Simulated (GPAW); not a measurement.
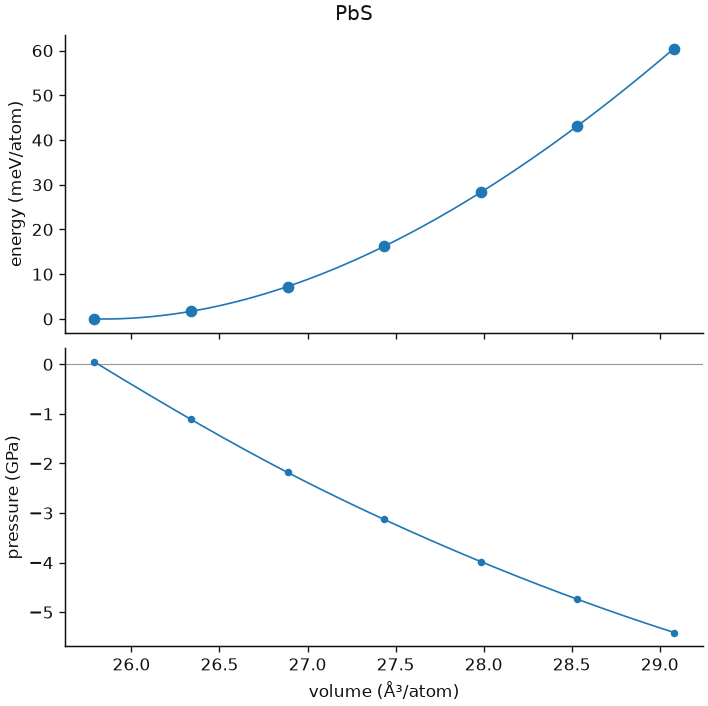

The plot gives the computed energy and pressure against volume for PbS, space group P-6m2 (No. 187).

Cell as given: a = 4.090 Å, b = 4.090 Å, c = 3.788 Å, α = 90.00°, β = 90.00°, γ = 120.00°; 2 atoms.

Computed with GPAW 26.7.0: PAW DFT in plane waves, on a grid or in atomic orbitals, no spin polarisation; energies at scaled volumes of the given cell, shape and fractions fixed, counted from the fit's minimum, third-order Birch-Murnaghan fit. Level: PBEsol.

k mesh 6×6×6; occupations Fermi–Dirac; smearing width 0.05 eV; potentials PAW data sets made by gpaw setup for the functional; wave cutoff 600 eV; program settings basis pw.

### What equilibrium volume and bulk modulus follow from the curve?

A third-order Birch–Murnaghan fit gives V0 = 25.84 Å³/atom, B0 = 58.4 GPa and B′ = 4.2.

### Read off the course of the pressure.

It falls from 0.05 GPa at volume 25.79 Å³/atom to −5.41 GPa at 29.08 Å³/atom.

Keep in mind: the fit and the printed pressures don't fully agree, or the minimum lies near the end of the range; spin-orbit coupling left out, heavy elements; shape and atomic fractions are frozen while scaling, which makes layered, chain and framework solids too stiff.

The computed values:

```json
{"volume (Å³/atom)": "25.79", "energy (meV/atom)": "0.01", "pressure (GPa)": "0.05"}
{"volume (Å³/atom)": "26.34", "energy (meV/atom)": "1.74", "pressure (GPa)": "-1.11"}
{"volume (Å³/atom)": "26.89", "energy (meV/atom)": "7.25", "pressure (GPa)": "-2.18"}
{"volume (Å³/atom)": "27.44", "energy (meV/atom)": "16.24", "pressure (GPa)": "-3.13"}
{"volume (Å³/atom)": "27.98", "energy (meV/atom)": "28.32", "pressure (GPa)": "-3.98"}
{"volume (Å³/atom)": "28.53", "energy (meV/atom)": "43.16", "pressure (GPa)": "-4.74"}
{"volume (Å³/atom)": "29.08", "energy (meV/atom)": "60.45", "pressure (GPa)": "-5.41"}
```

Time and hardware: the PBEsol equation of state behind this (2 atoms in its input) took 59 s of wall time on one thread of AMD EPYC 9R45 (Zen 5). The host was shared with other jobs, which can slow a run.
